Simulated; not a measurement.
# Single-point calculation of LiSiH$_{3}$Te

- system: LiSiH$_{3}$Te
- method: RKS wB97M-V/def2-TZVPP

The geometry is a minimum found at another level. The geometry comes from this level: PBE0-D4/def2-TZVP.

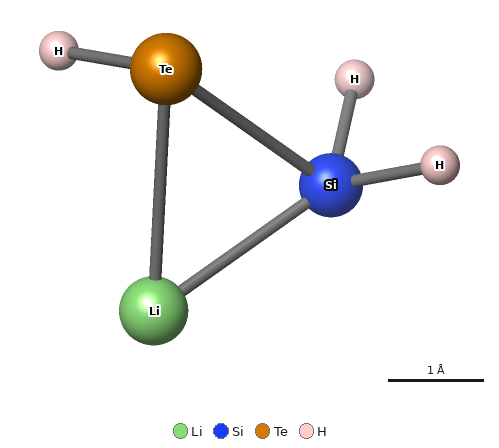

The structure as given in the input (ball-and-stick view, seen at a tilt). Sticks mark near contacts.

Results in brief

- outcome: converged
- total energy: −15423.3222 eV
- SCF solution under orbital rotations: stable
- hardware: 2 threads of Arm Neoverse V1, 23 GiB of memory available, shared host
- wall time: 9.5 s (CPU time 18 s)
- peak memory: 0.42 GiB

The input
```yaml
crystal:
  periodic: [false, false, false]
  atoms:
    - {symbol: Li, position_ang: [-1.994590, 0.357594, 0.361547]}
    - {symbol: Si, position_ang: [-0.150011, -0.592338, -0.866278]}
    - {symbol: Te, position_ang: [0.410918, 0.371336, 1.564924]}
    - {symbol: H, position_ang: [0.299173, -1.983408, -0.494328]}
    - {symbol: H, position_ang: [1.061298, -0.103255, -1.609673]}
    - {symbol: H, position_ang: [0.373211, 1.950081, 1.043819]}
basis:
  gaussian: {orbitals: def2-TZVPP}
hamiltonian: {xc: {name: wB97M-V}}
```

Run as:
```bash
dft run in.yaml --threads 2 --pin off --events-out ev --progress --plain --max-ram 4352MiB
```

What the program printed
```
Functional definition: wB97M-V
  name "wB97M-V"
  cite "Mardirossian & Head-Gordon, J. Chem. Phys. 144, 214110 (2016) doi:10.1063/1.4952647"
  cite "Becke, J. Chem. Phys. 107, 8554 (1997) doi:10.1063/1.475007"
  cite "Vydrov & Van Voorhis, J. Chem. Phys. 133, 244103 (2010) doi:10.1063/1.3521275"
  # Of w^i u^j: cxij and so on, Table III.
  parameter omega = 0.3/bohr
  parameter cx = 0.15
  parameter cx01 = 1.007
  parameter cx10 = 0.259
  parameter css00 = 0.443
  parameter css04 = -1.437
  parameter css10 = -4.535
  parameter css20 = -3.390
  parameter css43 = 4.278
  parameter cos00 = 1.000
  parameter cos10 = 1.358
  parameter cos20 = 2.924
  parameter cos21 = -8.812
  parameter cos60 = -1.390
  parameter cos61 = 9.142
  parameter b = 6.0
  parameter c = 0.01
  gx(w, u) = 1 - cx + cx01*u + cx10*w
  gss(w, u) = css00 + css04*u^4 + css10*w + css20*w^2 + css43*w^4*u^3
  gos(w, u) = cos00 + cos10*w + (cos20 + cos21*u)*w^2 + (cos60 + cos61*u)*w^6
  exchange = spin_sum(e_x_unif_sr(omega)*gx(b97_w, b97_u_x)) + cx*exact_x_sr(omega) + exact_x_lr(omega)
  correlation = spin_sum(e_c_pw_mod_same_spin*gss(b97_w, b97_u_same))
      + integral(e_c_pw_mod_opposite_spin*gos(b97_w_opposite, b97_u_opposite)) + vv10(b, c)
1024 factors; their error is unknown
258 factors; integrals over basis functions are off by at most 1.7e-5 eV
mean field evaluation 1: about -15422.7055 eV, gradient 1.1e1 eV
mean field evaluation 2: about -15423.1763 eV, gradient 6.2e0 eV
mean field evaluation 4: about -15423.2782 eV, gradient 5.1e-1 eV
mean field evaluation 8: about -15423.3220 eV, gradient 3.3e-1 eV
mean field evaluation 16: about -15423.3221 eV, gradient 5.4e-5 eV
mean field -15423.32213337 eV, -566.7966340980 hartree, gradient 5.4e-5 eV, S^2 0.000000; 0 other end points of the search recorded, 0 dependent functions left out
reference -15423.32219283 eV, -566.7966362833 hartree; 22, 22 occupied and 131, 131 virtual orbitals, 1024 factors
Total energy: -15423.32219283 eV, -566.7966362833 hartree
```
